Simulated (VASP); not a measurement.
# BaTiO3: O into a neighbouring O vacancy, part 5 of 7

Aim: the barrier for one hop in BaTiO3: O into a neighbouring O vacancy. The start is a cell from a database of measured crystal structures.

VASP 6.6.1; PBEsol, no spin polarisation; plane waves and PAW (Ba_sv, Ti, O).

So far. Step 2 (Relax the host): The run ended after 3 ionic steps, 0.005 eV below its first step, once forces and stress met EDIFFG = -0.02. Step 3 (Relax the start): The run ended after 47 ionic steps, 2.014 eV below its first step, once the forces on the free atoms met EDIFFG = -0.05.

### 4. Relax the end (continued)

Parts of OUTCAR (step 4):

```text
NELECT = 248

 ion  position               nearest neighbor table
   1  0.251  0.247  0.252-  20 2.77  33 2.78  28 2.81  24 2.82  32 2.83  35 2.83  25 2.83  22 2.84
                            29 2.84  34 2.85  18 2.85  14 3.39  13 3.42  12 3.44  10 3.44   9 3.44
   2  0.254  0.246  0.744-  21 2.75  33 2.78  17 2.79  29 2.79  25 2.79  35 2.79  32 2.84  19 2.86
                            28 2.87  34 2.87  23 2.88  14 3.40  16 3.42  10 3.43  12 3.46  13 3.46
   3  0.252  0.756  0.247-  20 2.77  32 2.77  33 2.78  26 2.80  24 2.81  30 2.81  31 2.85  34 2.85
                            22 2.85  27 2.87  18 2.88  35 2.89  13 3.37  14 3.40   9 3.41  10 3.43
   4  0.247  0.751  0.748-  26 2.80  19 2.81  35 2.81  27 2.81  32 2.81  17 2.82  33 2.82  21 2.82
                            30 2.82  34 2.84  31 2.86  23 2.88  10 3.42   9 3.43  11 3.44  12 3.45
   5  0.749  0.249  0.251-  29 2.78  39 2.79  28 2.79  24 2.81  22 2.82  38 2.82  20 2.82  18 2.82
                            37 2.83  36 2.84  25 2.84  14 3.43  13 3.45  12 3.45  10 3.46  16 3.47
   6  0.749  0.251  0.750-  29 2.78  23 2.78  25 2.81  17 2.81  38 2.82  36 2.82  19 2.83  21 2.83
                            37 2.83  28 2.84  39 2.84  16 3.45  11 3.45  15 3.46  12 3.47  10 3.48
   7  0.748  0.749  0.248-  31 2.79  22 2.80  39 2.81  38 2.81  36 2.82  18 2.82  30 2.82  27 2.83
                            24 2.83  37 2.83  26 2.83  20 2.85  15 3.42  13 3.43  14 3.45  11 3.47
   8  0.750  0.747  0.747-  23 2.75  27 2.78  31 2.78  37 2.80  19 2.81  39 2.83  30 2.83  38 2.84
                            36 2.84  26 2.85  21 2.86  17 2.88  16 3.43  15 3.44  11 3.44  12 3.46
   9  0.004  1.000  1.000-  24 1.97  32 1.98  17 1.99  36 2.03  26 2.05   3 3.41   4 3.43   1 3.44
                             2 3.47   7 3.48   5 3.48   6 3.48   8 3.50
  10  0.001  0.999  0.499-  27 1.97  33 1.97  25 1.99  17 2.00  37 2.02  24 2.02   4 3.42   2 3.43
                             3 3.43   1 3.44   5 3.46   8 3.46   6 3.48   7 3.48
  11  0.001  0.501  0.997-  26 1.94  19 1.97  34 1.98  18 2.02  38 2.03   4 3.44   8 3.44   6 3.45
                             7 3.47   3 3.49   1 3.49   5 3.49   2 3.51
  12  0.002  0.499  0.497-  18 1.98  35 1.98  25 1.99  39 2.00  19 2.02  27 2.03   1 3.44   4 3.45
                             5 3.45   2 3.46   8 3.46   6 3.47   7 3.48   3 3.49
  13  0.498  0.999  0.004-  20 1.95  32 1.97  28 1.98  30 1.99  21 2.00  36 2.01   3 3.37   1 3.42
                             7 3.43   5 3.45   2 3.46   4 3.48   6 3.49   8 3.51
  14  0.497  0.000  0.495-  20 1.96  29 1.97  33 1.98  37 2.01  31 2.02  21 2.06   1 3.39   3 3.40
                             2 3.40   5 3.43   7 3.45   4 3.47   6 3.49   8 3.50
  15  0.500  0.502  0.999-  38 1.97  30 1.98  22 1.98  34 2.00  23 2.01  28 2.04   7 3.42   8 3.44
                             6 3.46   3 3.46   5 3.47   4 3.47   1 3.48   2 3.49
  16  0.498  0.501  0.502-  23 1.96  31 1.97  35 1.98  39 2.02  29 2.02  22 2.03   2 3.42   8 3.43
                             6 3.45   4 3.45   1 3.46   5 3.47   7 3.47   3 3.49
  17  0.002  0.005  0.751-   9 1.99  10 2.00   2 2.79   6 2.81   4 2.82   8 2.88
  18  0.999  0.500  0.250-  12 1.98  11 2.02   7 2.82   5 2.82   1 2.85   3 2.88
  19  0.000  0.500  0.750-  11 1.97  12 2.02   8 2.81   4 2.81   6 2.83   2 2.86
  20  0.496  0.002  0.249-  13 1.95  14 1.96   3 2.77   1 2.77   5 2.82   7 2.85
  21  0.497  0.002  0.753-  13 2.00  14 2.06   2 2.75   4 2.82   6 2.83   8 2.86
  22  0.501  0.500  0.248-  15 1.98  16 2.03   7 2.80   5 2.82   1 2.84   3 2.85
  23  0.507  0.502  0.747-  16 1.96  15 2.01   8 2.75   6 2.78   2 2.88   4 2.88
[...]
38  0.747  0.498  0.001-  15 1.97  11 2.03   7 2.81   6 2.82   5 2.82   8 2.84
  39  0.751  0.499  0.495-  12 2.00  16 2.02   5 2.79   7 2.81   8 2.83   6 2.84

 Found      8 irreducible k-points:

 E-fermi :   2.5504

 k-point     1 :       0.0000    0.0000    0.0000
  band No.  band energies     occupation
    ...
    120       2.0142      2.00000
    121       2.1445      2.00000
    122       2.1590      2.00000
    123       2.1611      2.00000
    124       2.2536      2.00000
    125       3.9310      0.00000
    126       3.9614      0.00000
    127       4.0173      0.00000
    128       4.0979      0.00000
    129       4.1514      0.00000
    ...

 k-point     2 :       0.5000    0.0000    0.0000
  band No.  band energies     occupation
    ...
    120       1.7527      2.00000
    121       1.7632      2.00000
    122       1.7973      2.00000
    123       1.8220      2.00000
    124       2.1394      2.00000
    125       4.0721      0.00000
    126       4.0867      0.00000
    127       4.4849      0.00000
    128       4.6308      0.00000
    129       4.7736      0.00000
    ...

  Total      -27.6429153    -18.9636985    -26.4292681      0.0284204      0.0734650     -0.0685924
  in kB      -87.0846999    -59.7421789    -83.2612933      0.0895341      0.2314402     -0.2160896
  external PRESSURE =     -76.6960574 kB  Pullay stress =       0.0000000 kB

 POSITION                                       TOTAL-FORCE (eV/Angst)
 -----------------------------------------------------------------------------------
      2.05151      1.99566      2.03503        -0.005401     -0.011219     -0.024937
      2.04261      1.99273      5.92678        -0.009285     -0.015243      0.018797
      2.03882      5.98605      2.02022        -0.011905     -0.007782     -0.031913
      2.03588      5.99034      5.93504        -0.018624      0.003823      0.015945
      5.93015      1.99998      2.04095         0.007134     -0.007288     -0.035228
      5.94125      2.00123      5.91809         0.003730     -0.017915      0.018912
      5.94844      5.98294      2.02402         0.013863     -0.001631     -0.024937
      5.95183      5.98559      5.93005         0.023288      0.008134      0.007602
      0.02192      7.82373      7.94433         0.000650     -0.004329      0.006735
      0.01383      7.93986      3.92697         0.011275      0.013860     -0.045884
      0.00887      4.14606      7.95012         0.002193     -0.009487     -0.015569
      7.94511      3.90938      3.93705         0.009571      0.041044     -0.004553
      4.03772      0.08005      7.93002        -0.003373     -0.002152     -0.010150
      4.00593      0.01428      3.93208         0.025486      0.010859      0.010827
      4.00488      4.03005      0.02533        -0.006729     -0.011424     -0.024377
      3.94672      4.02445      4.01903        -0.016809     -0.032877     -0.031554
      7.96700      0.10234      6.06744        -0.011958      0.021121      0.027668
      0.00176      3.90324      1.94979         0.011852     -0.009692      0.015058
      0.00354      3.90068      6.05900         0.008390     -0.005141     -0.009540
      3.98328      7.94543      2.00822        -0.004980      0.012223      0.039165
      3.98455      7.94552      6.02329        -0.006444      0.010481     -0.014919
      3.99787      3.97326      1.97286         0.007597      0.010456      0.021903
      3.99697      3.97439      5.96943         0.004853      0.014878     -0.003009
      7.96869      0.09571      1.96797        -0.008685      0.007746     -0.007469
      0.00665      2.02449      3.99493         0.003008      0.000206      0.006061
      7.98202      5.98429      7.97634         0.000339      0.015670     -0.000418
      0.00634      6.03167      3.99022         0.001372     -0.029633      0.004700
      3.98516      1.95924      7.97732         0.000184     -0.006790      0.008210
      3.99639      1.97413      3.98704        -0.005558      0.022014     -0.002002
      3.98914      5.93033      7.97858        -0.004882     -0.019532      0.004270
      3.99763      5.96878      3.98674         0.000586     -0.002126      0.004922
      1.91432      0.08635      0.01787        -0.023212      0.010899      0.026840
      1.98353      7.97995      4.00276         0.008743      0.005668      0.003335
      1.93668      3.88693      0.00437         0.005532      0.001752      0.000219
      2.00952      4.01088      3.98320         0.026042     -0.006553      0.007052
      6.02330      0.08228      0.01819         0.011226      0.001125      0.021079
      5.98139      7.97964      4.00200        -0.026761      0.001191      0.006004
      6.03964      3.88610      0.00177        -0.001955     -0.007571      0.009542
      6.02296      4.01024      3.98433        -0.020356     -0.004765      0.001611
 -----------------------------------------------------------------------------------
    total drift:                                0.015702      0.000307      0.010005

  FREE ENERGIE OF THE ION-ELECTRON SYSTEM (eV)
  ---------------------------------------------------
  free  energy   TOTEN  =      -331.5263762552 eV

  energy  without entropy=     -331.5263762552  energy(sigma->0) =     -331.52637626

 total charge
# of ion       s       p       d       tot
------------------------------------------
    1        2.003   5.626   0.336   7.965
    2        2.003   5.626   0.332   7.961
    3        2.001   5.626   0.323   7.949
    4        2.001   5.625   0.321   7.947
    5        2.003   5.626   0.338   7.968
    6        2.003   5.626   0.335   7.964
    7        2.001   5.626   0.323   7.950
    8        2.001   5.625   0.322   7.948
    9        0.571   1.028   2.747   4.346
   10        0.527   0.986   2.529   4.042
   11        0.569   1.029   2.734   4.332
   12        0.529   0.986   2.543   4.058
   13        0.531   0.986   2.554   4.071
   14        0.536   1.016   2.556   4.108
   15        0.524   0.985   2.517   4.026
   16        0.537   1.016   2.558   4.110
   17        1.588   3.426   0.000   5.014
   18        1.587   3.433   0.000   5.019
   19        1.588   3.428   0.000   5.015
   20        1.588   3.446   0.000   5.033
   21        1.588   3.443   0.000   5.031
   22        1.587   3.445   0.000   5.032
   23        1.587   3.444   0.000   5.031
   24        1.587   3.431   0.000   5.018
   25        1.590   3.442   0.000   5.032
   26        1.593   3.488   0.000   5.081
   27        1.588   3.433   0.000   5.021
   28        1.590   3.443   0.000   5.033
   29        1.587   3.449   0.000   5.036
   30        1.588   3.433   0.000   5.021
   31        1.587   3.454   0.000   5.041
   32        1.587   3.427   0.000   5.015
   33        1.587   3.444   0.000   5.031
   34        1.587   3.427   0.000   5.013
   35        1.587   3.445   0.000   5.032
   36        1.586   3.432   0.000   5.019
   37        1.587   3.444   0.000   5.031
   38        1.586   3.428   0.000   5.014
   39        1.587   3.445   0.000   5.032
--------------------------------------------------
tot         56.855 132.168  23.368 212.391

[... 6 parts as in an earlier step ...]

[... 5 further parts left out ...]
```

The steps of the relaxation (22 of 24):

```tsv
step	energy less that of the first step (eV)	largest force (eV/Å)
1	0.0000	4.7440
2	-1.5656	1.3354
3	-1.5696	1.2568
4	-1.6547	1.5247
5	-1.6589	1.0305
6	-1.7360	0.2848
8	-1.7684	0.1749
9	-1.7690	0.2492
10	-1.7777	0.2169
11	-1.7784	0.3331
12	-1.7852	0.1207
13	-1.7878	0.2575
14	-1.7940	0.1230
15	-1.7976	0.2284
16	-1.8026	0.1789
17	-1.8071	0.1118
19	-1.8122	0.2077
20	-1.8145	0.1134
21	-1.8157	0.0984
22	-1.8172	0.0596
23	-1.8180	0.0851
24	-1.8194	0.0492
```

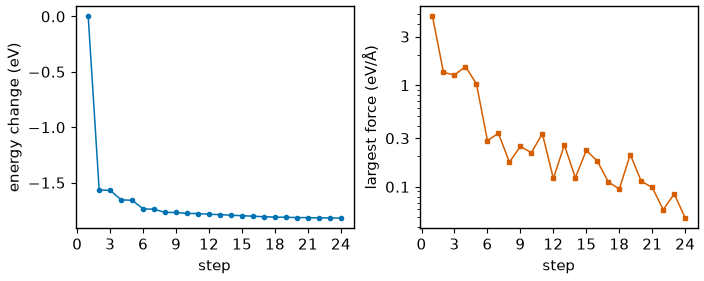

Energy and largest force along the relaxation.

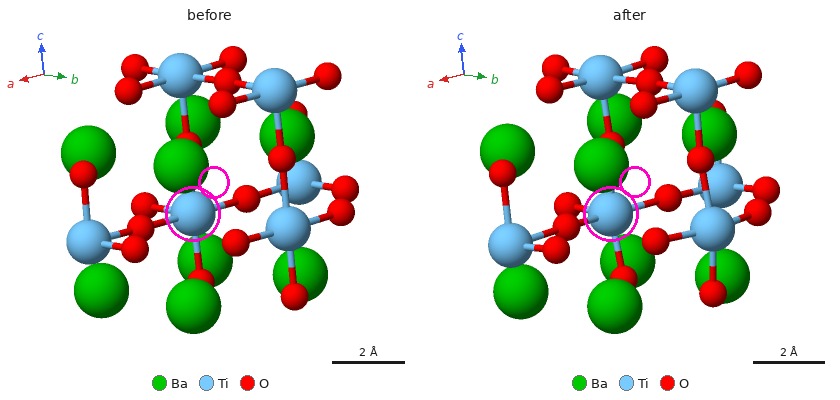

Before and after: the atoms that start within 5 Å of the centre. Ti9, which moves most, is ringed if it is among them. A ring with no atom in it marks the empty centre.

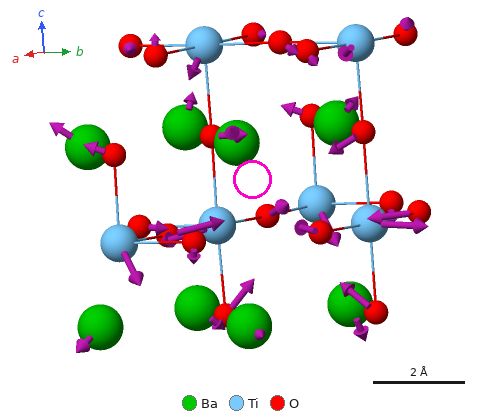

Displacements in the relaxation near the centre, exaggerated; the longest in the cell stands for 0.16 Å. A ring marks the centre wherever it is empty.

The atoms that moved most (Å):

```tsv
atom	dx	dy	dz	length
Ti9	-0.007	-0.157	-0.037	0.162
Ti11	0.000	0.149	-0.009	0.150
Ti13	0.065	0.088	-0.085	0.138
O32	-0.091	0.099	0.023	0.137
O38	0.076	-0.090	-0.005	0.118
O19	0.001	-0.090	0.069	0.113
O34	-0.050	-0.100	0.011	0.112
O17	-0.028	0.063	0.077	0.103
```

The relaxed structure:

```
Ba Ti O
1.0
     7.98211    0.00000    0.00000
     0.00000    7.98211    0.00000
     0.00000    0.00000    7.98211
Ba Ti O
8 8 23
Direct
  0.25701 0.25002 0.25495
  0.25590 0.24965 0.74251
  0.25542 0.74993 0.25309
  0.25506 0.75047 0.74354
  0.74293 0.25056 0.25569
  0.74432 0.25071 0.74142
  0.74522 0.74954 0.25357
  0.74565 0.74988 0.74292
  0.00275 0.98016 0.99527
  0.00173 0.99471 0.49197
  0.00111 0.51942 0.99599
  0.99537 0.48977 0.49323
  0.50585 0.01003 0.99347
  0.50186 0.00179 0.49261
  0.50173 0.50489 0.00317
  0.49445 0.50418 0.50351
  0.99811 0.01282 0.76013
  0.00022 0.48900 0.24427
  0.00044 0.48868 0.75907
  0.49903 0.99540 0.25159
  0.49919 0.99542 0.75460
  0.50085 0.49777 0.24716
  0.50074 0.49791 0.74785
  0.99832 0.01199 0.24655
  0.00083 0.25363 0.50049
  0.99999 0.74971 0.99928
  0.00079 0.75565 0.49990
  0.49926 0.24545 0.99940
  0.50067 0.24732 0.49950
  0.49976 0.74295 0.99956
  0.50082 0.74777 0.49946
  0.23983 0.01082 0.00224
  0.24850 0.99973 0.50147
  0.24263 0.48696 0.00055
  0.25175 0.50248 0.49902
  0.75460 0.01031 0.00228
  0.74935 0.99969 0.50137
  0.75665 0.48685 0.00022
  0.75456 0.50240 0.49916
```

Numbers from this step:

- electronic cycles: 242
- free energy (TOTEN): -331.5264 eV
- Fermi energy: 2.550 eV
- gap on the k-mesh: 1.677 eV
- least direct gap on the k-mesh: 1.677 eV

The run ended after 24 ionic steps, 1.819 eV below its first step, once the forces on the free atoms met EDIFFG = -0.05.

Measured cost of this study's runs, whether or not they are used above (VASP, PBEsol), all on 6 MPI ranks of Intel Xeon 6975P-C (Granite Rapids), shared host:

| run | formula | atoms | charge | k-mesh | cutoff | runs | wall time |
| --- | --- | --- | --- | --- | --- | --- | --- |
| cell relaxation | BaTiO3 | 5 | 0 | 5×5×5 | 520 eV | 1 | 7 s |
| relaxation of atoms | Ba8Ti8O23 | 39 | +2 | 2×2×2 | 400 eV | 2 | 12 to 16 min each |
| nudged elastic band | Ba8Ti8O23 | 39 | +2 | 2×2×2 | 400 eV | 1 | 16 min |

(Part 5 of 7 ends here.)

[Lines on the potential files, build, host, timing and source positions are cut from VASP's logs without a mark.]

[Logs are printed without paths, hosts, clocks, repeated set-up lines and the standing remarks that a program may print on its own settings, such as how far it seeks lower states.]

[Hosts, paths, dates, database ids (printed as entryN), source tags and the programs' standing remarks are cut or masked in the printed files.]

[Runs that stopped without an error message from VASP are left out.]
